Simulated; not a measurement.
# The AlP/InP superlattice along [001]: levels across the interface, part 2 of 4

Wanted: how the levels line up in the AlP/InP superlattice along [001]. Spin–orbit coupling is left out of the bands throughout.

DFT, LDA, plane-wave PAW, scalar-relativistic; PAW set soft_1.

So far: Set-up; Relaxing the atoms.

## 2. Relaxing the atoms (continued)

Relaxation path:

```
step  energy less that of the first step (eV)  largest force component (eV/Å)  pressure (GPa)  volume (Å³)
   1                                   0.0000                          1.6097           -0.86       361.87
   2                                  -0.3502                          0.3371           -0.15       357.17
   3                                  -0.3638                          0.0331           -0.30       357.77
   4                                  -0.3639                          0.0017           -0.33       357.92
  5*                                  -0.3635                          0.0017           -0.33       357.92
```

Relaxation steps marked * repeat the geometry before them on a plane-wave basis chosen anew for their cell, so energy and pressure can jump there.

The run keeps the 4 symmetry operations that it works with, so distortions that break them were not tested.

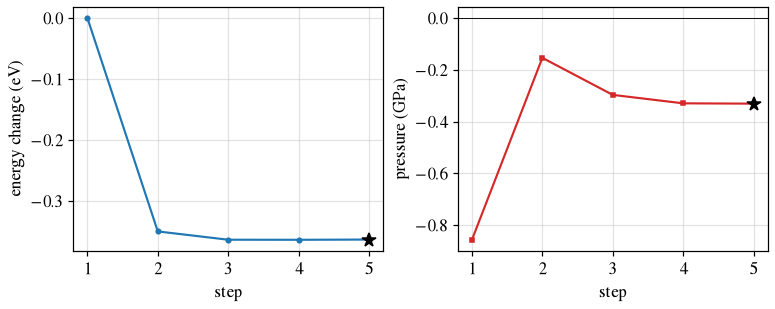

Energy and pressure along the relaxation. Stars mark steps on a basis chosen anew.

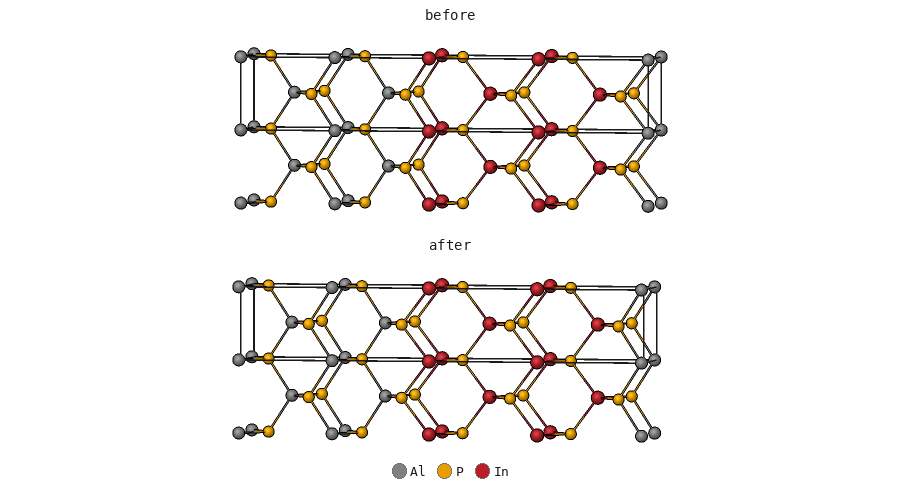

Before and after, at one scale.

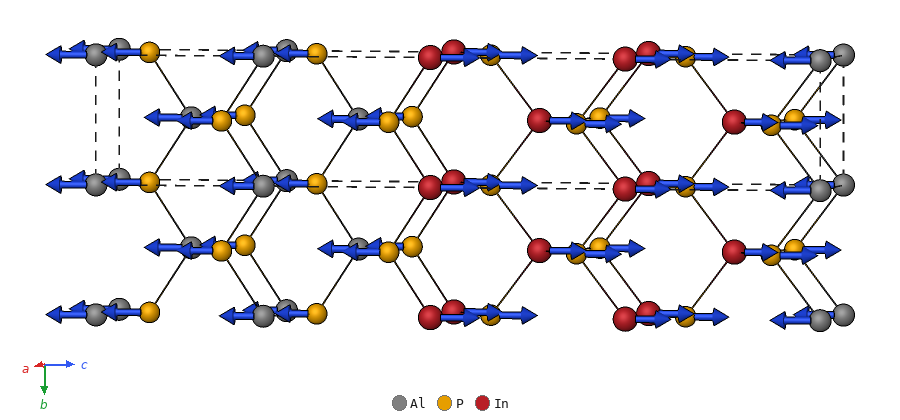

Displacements in the relaxation, exaggerated, measured against the changing cell; the longest in the cell stands for 0.12 Å. 1×2×1 cells are drawn. Some periodic images of atoms are drawn too.

```
     cell as run  before   after  change
           a (Å)   3.999   3.999  +0.0 %
           b (Å)   3.999   3.999  +0.0 %
           c (Å)  22.624  22.376  -1.1 %
volume (Å³/atom)   22.62   22.37  -1.1 %
```

The atoms that moved most (Å, as changes of fractional coordinates times the final cell):

```
atom     dx     dy      dz  length
 Al1  0.000  0.000  -0.120   0.120
  P2  0.000  0.000  -0.116   0.116
 In9  0.000  0.000   0.115   0.115
 P10  0.000  0.000   0.111   0.111
 Al3  0.000  0.000  -0.111   0.111
 P16  0.000  0.000   0.111   0.111
  P8  0.000  0.000  -0.111   0.111
In11  0.000  0.000   0.109   0.109
```

Final coordinates:

```cif
data_structure
_symmetry_space_group_name_H-M 'P 1'
_symmetry_Int_Tables_number 1
_cell_length_a 3.9994
_cell_length_b 3.9994
_cell_length_c 22.3765
_cell_angle_alpha 90.000
_cell_angle_beta 90.000
_cell_angle_gamma 90.000
_cell_volume 357.92
loop_
_atom_site_label
_atom_site_type_symbol
_atom_site_fract_x
_atom_site_fract_y
_atom_site_fract_z
_atom_site_occupancy
Al1 Al 0.00000 0.00000 0.99465 1
P2 P 0.50000 0.00000 0.05257 1
Al3 Al 0.50000 0.50000 0.11052 1
P4 P 0.00000 0.50000 0.16847 1
Al5 Al 0.00000 0.00000 0.22641 1
P6 P 0.50000 0.00000 0.28437 1
Al7 Al 0.50000 0.50000 0.34229 1
P8 P 0.00000 0.50000 0.39925 1
In9 In 0.00000 0.00000 0.46707 1
P10 P 0.50000 0.00000 0.53417 1
In11 In 0.50000 0.50000 0.60132 1
P12 P 0.00000 0.50000 0.66848 1
In13 In 0.00000 0.00000 0.73563 1
P14 P 0.50000 0.00000 0.80278 1
In15 In 0.50000 0.50000 0.86988 1
P16 P 0.00000 0.50000 0.93769 1
```

This step gave:

```yaml
free_energy: -29694.2791 eV
fermi_energy: 6.778 eV
gap_by_band_count: 0.9658 eV
symmetry_operations: 4
pressure: -0.3310 GPa
```

The relaxation ends with a largest force component of 0.0017 eV/Å.

## 3. Layer-resolved bands, DOS and potential

The main run: states along the in-plane path, weighed by the side they lie on, with the projected DOS and the planar potential.

The input, input.yaml:

```yaml
crystal:
  lattice:
    - [3.9993959544, 0.0, 0.0]
    - [0.0, 3.9993959544, 0.0]
    - [0.0, 0.0, 22.3764997423]
  atoms:
    - { symbol: Al, position: [0.0, 0.0, -0.0053533173] }
    - { symbol: P, position: [0.5, 0.0, 0.0525686568] }
    - { symbol: Al, position: [0.5, 0.5, 0.1105191549] }
    - { symbol: P, position: [0.0, 0.5, 0.1684681804] }
    - { symbol: Al, position: [0.0, 0.0, 0.2264145735] }
    - { symbol: P, position: [0.5, 0.0, 0.2843680372] }
    - { symbol: Al, position: [0.5, 0.5, 0.3422944808] }
    - { symbol: P, position: [0.0, 0.5, 0.3992521632] }
    - { symbol: In, position: [0.0, 0.0, 0.4670693023] }
    - { symbol: P, position: [0.5, 0.0, 0.5341723692] }
    - { symbol: In, position: [0.5, 0.5, 0.6013206168] }
    - { symbol: P, position: [0.0, 0.5, 0.6684750801] }
    - { symbol: In, position: [0.0, 0.0, 0.7356284954] }
    - { symbol: P, position: [0.5, 0.0, 0.8027772471] }
    - { symbol: In, position: [0.5, 0.5, 0.8698765645] }
    - { symbol: P, position: [0.0, 0.5, 0.9376929498] }
kpoints:
  mp_grid: { grid: [6, 6, 2] }
scf:
  occupations: { method: fermi_dirac, width: 0.02 }
  n_extra_bands: 19
hamiltonian:
  xc: lda
  pseudopotentials: { kind: paw, paw: { folder: soft_1 }, xc_functional: pbe }
output:
  forces: true
  stress: true
  write_potential: true
  volumetric_format: []
  dos:
    projected: true
    de: 0.05
    e_range: [-30, 12]
    nscf_kmesh: { grid: [10, 10, 2] }
    method: { smearing: { sigma: 0.1, scheme: gaussian } }
  eigenstates:
    kpoints:
      - [0.5, 0.5, 0.0]
      - [0.46428571, 0.46428571, 0.0]
      - [0.42857143, 0.42857143, 0.0]
      - [0.39285714, 0.39285714, 0.0]
      - [0.35714286, 0.35714286, 0.0]
      - [0.32142857, 0.32142857, 0.0]
      # [... 26 more points ...]
      - [0.5, 0.4, 0.0]
      - [0.5, 0.45, 0.0]
    e_range: [-8.0, 6.0]
    unfold:
      supercell_matrix: [[1, 0, 0], [0, 1, 0], [0, 0, 1]]
      layers: { axis: 3, edges: [0.11323, 0.29097, 0.60371, 0.79097] }
```

Run with:

```console
$ dft run input.yaml --threads 4 --pin off --max-ram 11264MiB --backend cpu --events-out ev --progress --plain --runs-dir out
```

Numbers of over 12 decimals in the logs are rounded to 6 here.

Log:

```text
Warning: the atoms were moved onto the symmetric positions of the space group found under crystal.symmetry.tolerance 1.0e-5 (fractional; no operation is sought that the atoms, as they stand in a round, miss by more than twice it, and no atom is moved by as much as it), and the run uses the moved positions. Before a round's move an operation carried an atom to 2.09e-4 Å from where it should land, the largest such dist [...]
[...]
Crystal: 16 atoms, lattice volume = 357.916 Å³
Basis set: ecut = 420 eV, 6987 PW (Γ)
Bands: 71, of which v1, the nominal top of the filled ones, is band 52 counted from 1 (51 counted from 0)
Symmetry: 8 space group operations
[...]
k-points: 20 of 72
[...]
SCF iter   1: F=—  HF=-29696.856186 eV  |F-HF|=—  |Δ(HF+E_count)|=         —  Δρ=3.87e-2  dr2=8.01e0  ethr=3.10e-3  ⟨swp⟩=8.9  Hψ=7318  notcnv=0  defer=66
[...]
SCF iter   8: F=-29694.280910 eV  HF=-29694.280910 eV  |F-HF|=8.23e-9  |Δ(HF+E_count)|=   3.16e-8  Δρ=1.73e-6  dr2=1.46e-8  ethr=9.62e-11  ⟨swp⟩=23.4  Hψ=13328  notcnv=0
SCF 1 converged in 8 iterations: F = -29694.280910 eV  dr2 = 1.46e-8
[...]
NSCF: frozen V_eff on 42 k-points
[...]
SCF converged after 8 iterations
Free energy (F): -29694.280910 eV
[...]
Internal energy: -29694.280910 eV  (E = F + TS)
E sigma→0 (E₀):  -29694.280910 eV
Fermi energy:    6.777385 eV
[...]
--- Forces (eV/Å), atoms counted from 1 ---
  atom   1  Al     0.00000000     0.00000000     0.00028523
  atom   2  P     -0.00000000     0.00000000     0.00026434
  atom   3  Al    -0.00000000     0.00000000     0.00028034
  atom   4  P      0.00000000     0.00000000     0.00000000
  atom   5  Al     0.00000000     0.00000000    -0.00028034
  atom   6  P      0.00000000     0.00000000    -0.00026434
  atom   7  Al     0.00000000     0.00000000    -0.00028523
  atom   8  P      0.00000000     0.00000000     0.00105777
  atom   9  In    -0.00000000     0.00000000    -0.00044498
  atom  10  P     -0.00000000     0.00000000     0.00095144
  atom  11  In     0.00000000     0.00000000    -0.00079705
  atom  12  P     -0.00000000     0.00000000     0.00000000
  atom  13  In    -0.00000000     0.00000000     0.00079705
  atom  14  P      0.00000000     0.00000000    -0.00095144
  atom  15  In     0.00000000     0.00000000     0.00044498
  atom  16  P      0.00000000     0.00000000    -0.00105777
  max |Σ_I F_I| component: 2.52e-28 eV/Å
--- Stress (GPa, compression-positive) ---
       -0.492121       0.000000       0.000000
        0.000000      -0.492121       0.000000
        0.000000       0.000000       0.002890
  P = ⅓ Tr σ = -0.3271 GPa (-3.271 kbar)
--- Band table (eV; the first three rows and the last of 20) ---
  k-point 0: bands = [... 48 lower, 5.6913, 6.0788, 6.2877, 6.2877, 7.2532, 7.6750, 7.6890, 8.0231, ... 15 higher]
  k-point 1: bands = [... 48 lower, 5.8340, 5.8340, 6.2519, 6.2519, 7.2791, 7.6272, 7.8498, 8.1196, ... 15 higher]
  k-point 2: bands = [... 48 lower, 5.7086, 5.7603, 5.7863, 6.2227, 7.7009, 8.2417, 8.3344, 8.6785, ... 15 higher]
  k-point 19: bands = [... 48 lower, 3.7947, 3.8033, 3.8146, 3.8146, 7.8340, 7.8597, 8.0375, 8.0703, ... 15 higher]
```

Wall time 55 s (4 threads of AMD EPYC 7R13 (Zen 3), shared host); peak memory 1.4 GiB; 3.6 min of CPU time.

Numbers from this step:

- free energy: -29694.2809 eV
- Fermi energy: 6.777 eV
- symmetry operations: 8
- pressure: -0.3271 GPa
- gap on the k-mesh: 0.9656 eV
- zero of energy: valence-band maximum
- share of occupied states in no projected shell: 0.004 of the occupied states in the window

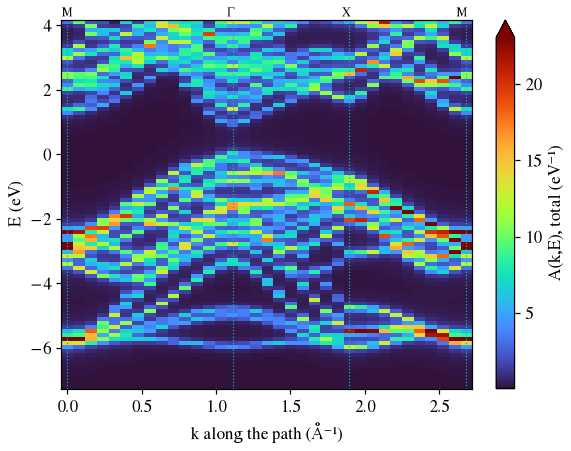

A(k,E), total over k along the path and E. Zero: valence-band maximum.

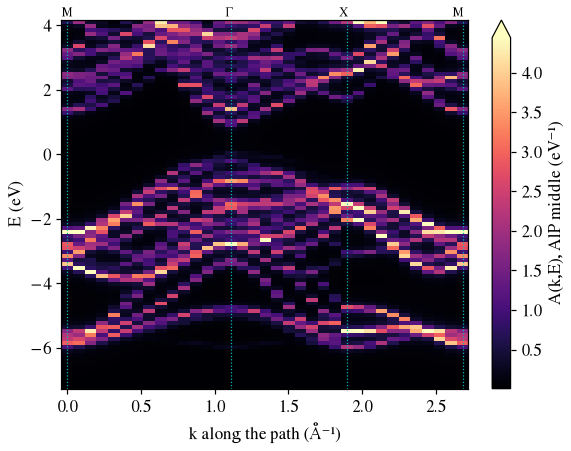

A(k,E), AlP middle over k along the path and E. Zero: valence-band maximum.

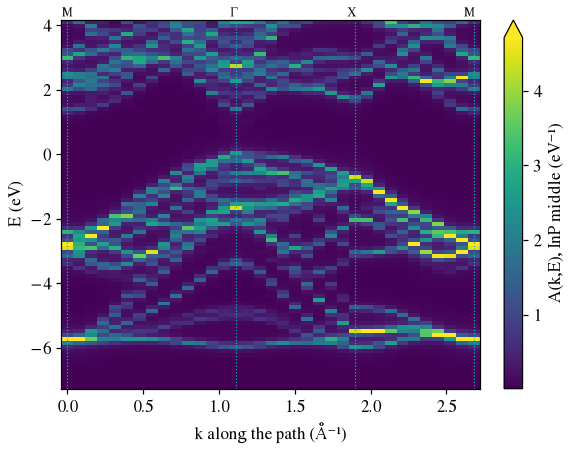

A(k,E), InP middle over k along the path and E. Zero: valence-band maximum.

Peaks of A(k,E) at the labelled points: for each region the eleven nearest the zero at most, each over 6 % of that point's highest, less those above the energy where the solved bands run out; weight and spread sum the levels within three half widths or 0.3 eV, so near peaks share levels. Peaks of the spectral function, the first 40 of 88 rows:

```
point   weight on  E (eV)  A (1/eV)  weight near the peak  rms spread of levels (eV)
    M       total   -3.43     13.25                     4                      0.126
    M       total   -3.17     14.35                     6                      0.211
    M       total   -2.83     41.48                     8                      0.033
    M       total   -2.41     25.74                     4                      0.002
    M       total    1.35     12.87                     2                      0.002
    M       total    2.05     13.21                     2                          0
    M       total    2.45     24.73                     4                      0.007
    M       total    3.01     13.88                     4                      0.087
    M       total    3.19     13.87                     4                      0.087
    M       total    4.19     12.78                     2                      0.004
    M  AlP middle   -3.43     4.467                 1.236                      0.124
    M  AlP middle   -3.17      3.71                 1.428                      0.181
    M  AlP middle   -2.83     4.725                 0.874                      0.033
    M  AlP middle   -2.41     6.173                 0.973                      0.002
    M  AlP middle    1.35     2.982                 0.466                      0.002
    M  AlP middle    2.05       1.8                 0.269                          0
    M  AlP middle    2.45     4.121                 0.656                      0.005
    M  AlP middle    3.01     1.372                  0.71                      0.074
    M  AlP middle    3.19     3.554                  0.71                      0.074
    M  AlP middle    4.19     2.512                 0.393                      0.004
    M  InP middle   -3.17     1.587                 0.362                      0.171
    M  InP middle   -2.83     11.88                 2.013                      0.018
    M  InP middle   -2.41     3.132                 0.473                      0.002
    M  InP middle    1.35     1.746                  0.27                      0.002
    M  InP middle    2.05     2.791                 0.424                          0
    M  InP middle    2.45     5.088                 0.808                      0.005
    M  InP middle    3.01     3.663                 0.792                       0.08
    M  InP middle    3.19     1.824                 0.792                       0.08
    M  InP middle    4.19     2.218                 0.347                      0.004
    Γ       total   -2.11     13.18                     2                          0
    Γ       total   -1.67     16.84                     6                      0.075
    Γ       total   -1.51     21.68                     6                      0.075
    Γ       total   -0.85     13.13                     4                      0.122
    Γ       total   -0.59      13.4                     4                      0.122
    Γ       total   -0.21      7.46                     3                      0.098
    Γ       total   -0.01     12.86                     3                      0.098
    Γ       total    0.97     6.692                     1                          0
    Γ       total    1.39     12.84                     2                      0.007
    Γ       total    1.75     8.111                     2                      0.048
    Γ       total    1.83     8.227                     2                      0.048
```

The DOS has structure finer than the step of the table below, so its rows give means over 1 eV, whole bins alone (the curve runs from -16.2 to 3.92 eV). Peaks (eV: height): total -14.1: 120, -2.0: 15.3; P 3p -2.4: 9.53, -2.0: 10.6, -1.5: 9.45, -1.1: 8.14; P 3s -14.3: 1.63, -9.8: 6.96, 2.5: 1.70; Al 3p -2.7: 1.84, -2.4: 1.96, -2.0: 2.15, 2.6: 2.13; In 5p -9.4: 1.75, -2.8: 1.52, -2.4: 1.93, 2.5: 2.15.

Table of DOS by E, zero at the valence-band maximum; means over each step; 7 of 8 lines; values in states/eV/cell:

```
E (eV)  total     P 3p     P 3s   Al 3p    In 5p    In 5s    Al 3s
   -15  0.217   3.7e-4   0.0120  4.3e-5  0.00231   3.4e-4   1.9e-5
   -14   39.8    0.276    0.397  0.0142   0.0789   0.0181  0.00420
   -13      0        0        0       0        0        0        0
   -12  0.411  0.00665    0.207  0.0261   0.0159   0.0615   0.0898
   -11   3.59    0.121     1.77   0.477    0.317    0.395    0.431
   -10   9.16    0.217     5.28    1.43    0.968    0.553    0.437
    -9   2.84   0.0303     1.76   0.182    0.604   0.0858   0.0207
    -8      0        0        0       0        0        0        0
    -7      0        0        0       0        0        0        0
    -6   5.13     2.56    0.133   0.218    0.251     1.40    0.524
    -5   6.83     3.54    0.483   0.395    0.272    0.867     1.20
    -4   3.90     2.20    0.339   0.539    0.239    0.283    0.253
    -3   9.66     6.00    0.271    1.43     1.36    0.239    0.258
    -2   12.9     8.91    0.196    1.63     1.63    0.191    0.158
    -1   8.57     6.61   0.0738   0.627    1.000   0.0705   0.0433
     0   1.03    0.877  0.00508  0.0236   0.0965  0.00349  0.00198
     1  0.246   0.0162   0.0460   0.109   0.0205  0.00797   0.0190
     2   5.70    0.906    0.921    1.10    0.925    0.703    0.460
     3   11.3     2.43     1.30    1.88     1.69     1.31     1.08
```

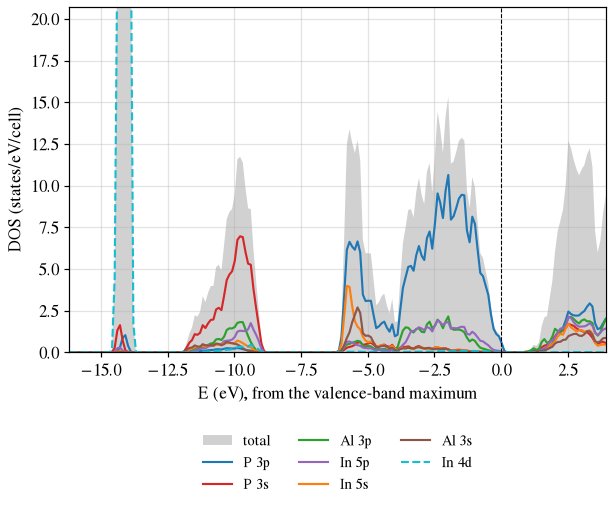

DOS, plotted against E. The peaks of deep states run off the scale.

Simulated valence spectra by photon energy, shown to 13 eV, since a deeper line would dwarf them at some energies; the 100 % can be that line's tail at the edge; this run's widths, added to any smearing of the DOS itself: Gaussian 0.2 eV, Lorentzian 0.05 eV. Intensity against binding energy, zero at the valence-band maximum; values in % of the maximum within 13 eV:

```
binding energy (eV)  21.2 eV  60 eV  150 eV  1486.7 eV  9251.7 eV
                 -1    0.320  0.456   0.338      0.197      0.104
                  0     6.66   6.69    6.76       2.62      0.986
                  1     72.2   62.6    71.8       26.0       12.5
                  2     98.7   83.0    98.7       36.3       20.8
                  3     66.8   56.4    66.8       28.7       21.7
                  4     15.3   17.0    19.3       11.2       11.7
                  5     34.5   36.6    43.4       26.0       29.2
                  6     15.7   15.5    19.2       13.2       23.2
                  7    0.369   1.21   0.536      0.649      0.526
                  8    0.246   1.53   0.492      0.837      0.574
                  9     5.20   22.0    11.5       18.3       16.0
                 10     22.7   81.1    66.9       83.3       85.1
                 11     8.26   28.3    23.6       29.7       33.1
                 12        -   9.64    1.44       4.43       2.26
```

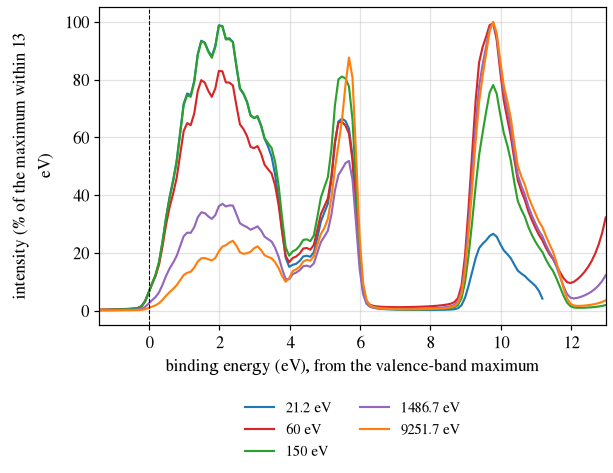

Intensity, plotted against binding energy.

Maxima picked by a test of local sharpness, so broad peaks and shoulders can be missing; peaks within 0.45 eV of a curve's cut are left out. Valence peaks, by row:

```
photon energy (eV)  binding energy (eV)  height (% of the maximum within 13 eV)  main shell  its share (%)
              21.2                9.757                                   26.61        P 3s          40.55
              21.2                5.457                                   66.62        P 3p          80.13
              21.2                4.457                                   19.12        P 3p          81.14
              21.2                3.057                                   67.32        P 3p           77.6
              21.2                2.307                                    94.7        P 3p          80.93
              21.2                2.007                                     100        P 3p          82.63
              21.2                1.507                                   93.82        P 3p          84.58
              21.2                1.057                                   75.24        P 3p          86.17
                60                14.06                                   10700       In 4d          99.94
                60                9.757                                     100        P 3s          47.45
                60                5.407                                   65.86        P 3p          63.65
                60                4.457                                   21.85        P 3p          56.13
                60                3.057                                   57.13        P 3p          72.32
                60                2.307                                   79.27        P 3p          76.46
                60                2.007                                   84.06        P 3p          77.73
                60                1.507                                   80.04        P 3p           78.4
                60                1.057                                   65.03        P 3p          78.84
               150                14.06                                   589.7       In 4d          98.51
               150                9.757                                   78.15        P 3s           81.4
               150                5.457                                   81.24        P 3p          70.56
               150                4.457                                   24.87        P 3p          66.98
               150                3.057                                   67.61        P 3p          82.97
               150                2.307                                   94.43        P 3p          87.15
               150                2.007                                     100        P 3p          88.72
               150                1.507                                   93.64        P 3p          90.99
               150                1.057                                   74.67        P 3p          93.23
              1487                14.06                                    4029       In 4d          99.88
              1487                9.757                                     100        P 3s          72.29
              1487                5.657                                   52.27       In 5s          44.49
              1487                4.457                                    15.7        P 3s          29.49
              1487                3.057                                   29.25        P 3p          47.92
              1487                2.357                                   36.77        P 3p           55.6
              1487                2.057                                   37.18        P 3p          59.23
              1487                1.507                                   34.15        P 3p          62.35
              9252                14.06                                    1123       In 4d          99.66
              9252                9.757                                     100        P 3s          74.08
              9252                5.707                                   88.57       In 5s          83.21
              9252                3.057                                   22.33       In 5p          33.67
              9252                2.357                                   24.29       In 5p          38.39
              9252                1.557                                   18.27       In 5p          42.64
```

(Part 2 of 4 ends here.)

[Logs are printed without paths, hosts, clocks, repeated set-up lines and the standing remarks that a program may print on its own settings, such as how far it seeks lower states.]

[Hosts, paths, dates, database ids (printed as entryN), source tags and the programs' standing remarks are cut or masked in the printed files.]

[Maps of the electrostatic potential energy from the program leave out the sawtooth potential of an applied field or a dipole correction, so their vacuum need not be flat; work functions include it.]
